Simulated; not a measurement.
**Energy of AlCo along an even scaling of the cell**

System: AlCo (2 atoms in the cell).
Method: Kohn-Sham DFT of a periodic cell, PBEsol, built-in PAW, spin-polarised.

The 5 runs differ only in the geometry, by an even scaling of the cell at fixed fractional positions. The structure derives from a Materials Project entry.

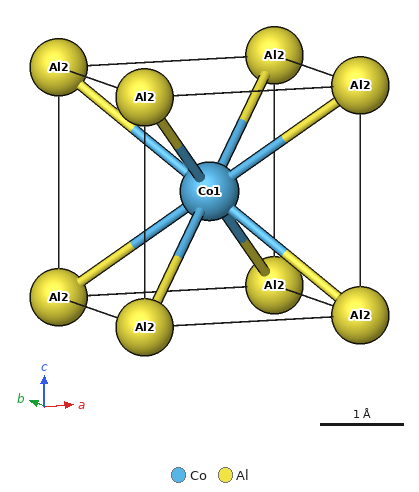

Figure 1. The structure of run 3 (ball-and-stick view of the cell of the calculation, seen slightly off an axis; atoms are numbered from 1 in the order of the input).

### Input of run 3
```yaml
crystal:
  lattice:
    - [2.8004804707, 0.0, 0.0]
    - [0.0, 2.8004804707, 0.0]
    - [0.0, 0.0, 2.8004804707]
  atoms:
    - { symbol: Co, position: [0.5, 0.5, 0.5], spin: 2.0 }
    - { symbol: Al, position: [0.0, 0.0, 0.0] }
hamiltonian:
  xc: pbesol
  pseudopotentials: { kind: paw }
magnetization:
  spin_polarized: true
kpoints:
  mp_grid: { grid: [9, 9, 9] }
scf:
  occupations: { method: fermi_dirac, width: 0.05 }
output:
  forces: true
  stress: true
  eigenvalues: true
```

Command:
```bash
dft run input.yaml --threads 2 --pin off --max-ram 5632MiB --backend cpu --events-out ev --progress --plain --runs-dir out
```

Run 4 differs from it as follows:
```diff
-    - [2.8004804707, 0.0, 0.0]
-    - [0.0, 2.8004804707, 0.0]
-    - [0.0, 0.0, 2.8004804707]
+    - [2.81940321, 0.0, 0.0]
+    - [0.0, 2.81940321, 0.0]
+    - [0.0, 0.0, 2.81940321]
```

### Results, with one run withheld

```csv
run,volume per atom (Å³),"free energy per atom, from the lowest run given (meV)",pressure (GPa)
1,10.533,26.55,14.52
2,10.758,9.87,9.40
3,10.982,0.00,4.80
4,11.206,?,?
5,11.654,4.67,−6.44
```

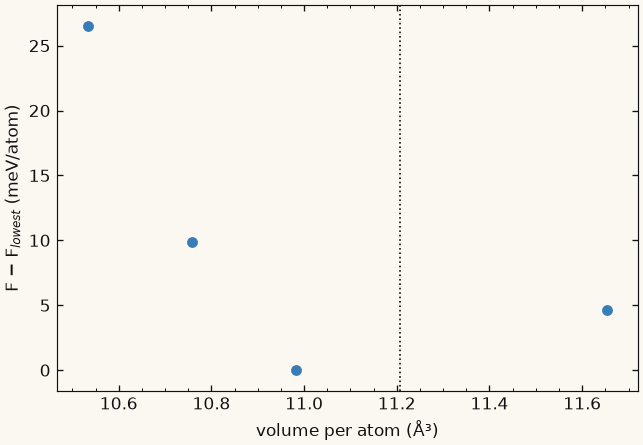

Figure 2. Free energy per atom of the runs given; the dotted line marks run 4.

Estimate the energy of run 4 from the others.

A quadratic polynomial in V^(−2/3) (the Birch–Murnaghan form), fitted to the 4 runs given, misses them by under 0.01 meV per atom. With x = V^(−2/3) − 0.20256 Å⁻², it reads F = 0.40061 + 2564.4 x + 3.8632e+05 x² (meV per atom). At run 4 it gives −3.78 meV per atom, and the run itself gives −3.76. The slope of the fit gives a pressure −dF/dV of 0.67 GPa there, and the run prints 0.66 GPa. The fit has its minimum at 11.244 Å³ per atom, where V d²F/dV² gives 194 GPa: the bulk modulus at this level, since symmetry fixes the shape and the positions.

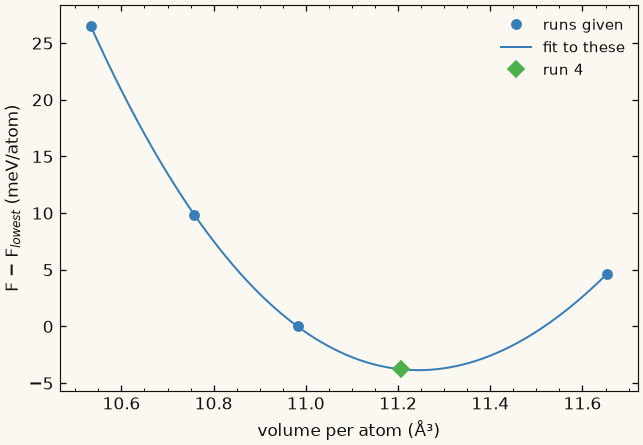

Figure 3. The fit and the withheld run.

### Output, shortened to warnings, some set-up lines, iterations and results (run 4)
```
WARN: the starting moments were not kept: the SCF closed with an absolute magnetisation of 2.5e-7 μB, where they sum to 2 μB in size (1 site). That is at most 0.1 of that sum. Measured as dr2_m measures the in/out step, that magnetisation stands 4.9e-14 eV from none, at or under the dr2_threshold of 1.0e-7 eV: it is no larger than a step whose dr2_m would equal this threshold. The system may hold …
Basis set: ecut = 420 eV, 461 PW (Γ), exchange–correlation on 40×40×40 points (8 copies of the dense FFT grid, shifted against one another)
Symmetry: 48 space group operations
k-points: 35 of 729
Initial density: superposition of atomic densities (chi_scale 0.1, normalization cell)
[...]
SCF iter   1: F=—  HF=-5618.488066 eV  |F-HF|=—  |Δ(HF+E_count)|=         —  Δρ=2.39e-1 (↑2.39e-1 ↓1.23e-1)  dr2=2.16e0  dr2_m=6.48e0  M=0.064 μB ∫|m|=0.218 μB  β_m=0.30  …
SCF iter   2: F=—  HF=-5617.471673 eV  |F-HF|=—  |Δ(HF+E_count)|=    1.02e0  Δρ=1.33e-1 (↑1.20e-1 ↓1.33e-1)  dr2=2.19e-1  dr2_m=3.22e0  M=0.090 μB ∫|m|=0.188 μB  β_m=0.52  …
SCF iter   3: F=—  HF=-5619.731848 eV  |F-HF|=—  |Δ(HF+E_count)|=    2.26e0  Δρ=1.38e-1 (↑1.38e-1 ↓4.41e-2)  dr2=4.34e0  dr2_m=4.92e-1  M=0.028 μB ∫|m|=0.100 μB  β_m=0.44  …
SCF iter   4: F=—  HF=-5618.704315 eV  |F-HF|=—  |Δ(HF+E_count)|=    1.03e0  Δρ=1.72e-2 (↑7.10e-3 ↓1.72e-2)  dr2=7.65e-2  dr2_m=5.34e-3  M=0.016 μB ∫|m|=0.050 μB  β_m=0.72  …
SCF iter   5: F=—  HF=-5618.777026 eV  |F-HF|=—  |Δ(HF+E_count)|=   7.27e-2  Δρ=1.57e-2 (↑1.22e-2 ↓1.57e-2)  dr2=1.12e-1  dr2_m=6.42e-4  M=0.007 μB ∫|m|=0.023 μB  β_m=0.86  …
SCF iter   6: F=—  HF=-5618.779255 eV  |F-HF|=—  |Δ(HF+E_count)|=   2.23e-3  Δρ=2.04e-3 (↑2.04e-3 ↓2.04e-3)  dr2=2.96e-3  dr2_m=8.48e-7  M=0.000 μB ∫|m|=0.001 μB  β_m=0.76  …
SCF iter   7: F=—  HF=-5618.779579 eV  |F-HF|=—  |Δ(HF+E_count)|=   3.24e-4  Δρ=8.14e-4 (↑8.14e-4 ↓4.93e-4)  dr2=2.19e-4  dr2_m=5.95e-6  M=0.001 μB ∫|m|=0.002 μB  β_m=0.87  …
SCF iter   8: F=—  HF=-5618.779567 eV  |F-HF|=—  |Δ(HF+E_count)|=   1.21e-5  Δρ=1.51e-4 (↑1.51e-4 ↓5.05e-5)  dr2=2.39e-6  dr2_m=2.00e-6  M=0.000 μB ∫|m|=0.001 μB  β_m=0.90  …
SCF iter   9: F=—  HF=-5618.779578 eV  |F-HF|=—  |Δ(HF+E_count)|=   1.08e-5  Δρ=4.67e-5 (↑4.67e-5 ↓1.54e-5)  dr2=7.74e-7  dr2_m=5.74e-8  M=0.000 μB ∫|m|=0.000 μB  β_m=0.95  …
SCF iter  10: F=—  HF=-5618.779578 eV  |F-HF|=—  |Δ(HF+E_count)|=   2.13e-7  Δρ=1.22e-5 (↑1.22e-5 ↓2.82e-6)  dr2=3.37e-8  dr2_m=4.86e-9  M=0.000 μB ∫|m|=0.000 μB  β_m=0.93  …
SCF iter  11: F=—  HF=-5618.779578 eV  |F-HF|=—  |Δ(HF+E_count)|=  2.60e-10  Δρ=6.41e-7 (↑2.25e-7 ↓6.41e-7)  dr2=6.81e-11  dr2_m=1.84e-11  M=0.000 μB ∫|m|=0.000 μB  β_m=0.95  …
SCF iter  12: F=-5618.779578 eV  HF=-5618.779578 eV  |F-HF|=5.46e-12  |Δ(HF+E_count)|=  1.82e-11  Δρ=1.23e-7 (↑1.08e-7 ↓1.23e-7)  dr2=6.30e-12  dr2_m=9.69e-14  M=-0.000 μB …
SCF 1 converged in 12 iterations: F = -5618.779578 eV  dr2 = 6.30e-12
WARN: the starting moments were not kept: the SCF closed with an absolute magnetisation of 2.5e-7 μB, where they sum to 2 μB in size (1 site). That is at most 0.1 of that sum. Measured as dr2_m measures the in/out step, that magnetisation stands 4.9e-14 eV from none, at or under the dr2_threshold …
SCF converged after 12 iterations
Magnetization: -0.0000 μB (10.0000 up, 10.0000 down)
Absolute magnetization: 0.0000 μB (∫|ρ↑−ρ↓|, with the PAW one-centre terms)
Spin contamination: 0.0000 ħ² per cell (⟨S²⟩ above its minimum at these occupations)
Per-site moments (μB) at R_I (Å): [(-1.319834490983194e-7, 1.0071908563906993), (2.535503624298e-8, 1.0071908563906993)]
Free energy (F): -5618.779578 eV
Harris-Foulkes:  -5618.779578 eV  (|F-HF|=5.46e-12)
Internal energy: -5618.775229 eV  (E = F + TS)
E sigma→0 (E₀):  -5618.777404 eV
Entropy (-TS):   -0.004349 eV (-2.175 meV/atom)
Fermi energy:    14.910141 eV
--- Per-component energies (eV) ---
  E_band       = -275.208433
  E_kinetic    = 485.138643
  E_local      = -3633.349567  (includes V_loc(G=0)·N_el)
  E_nonlocal   = 468.523665
  E_hartree    = 1568.914931
  E_xc         = -199.764841
  E_vxc        = -237.075860  (∫ρ·V_xc dr)
  E_paw        = -1940.397438  (= ΣΔE_a)
  E_vpaw       = -496.275060  (= ΣTr[D̂ρ^β])
[...]
```

Warnings of the run: some starting moments were not kept.
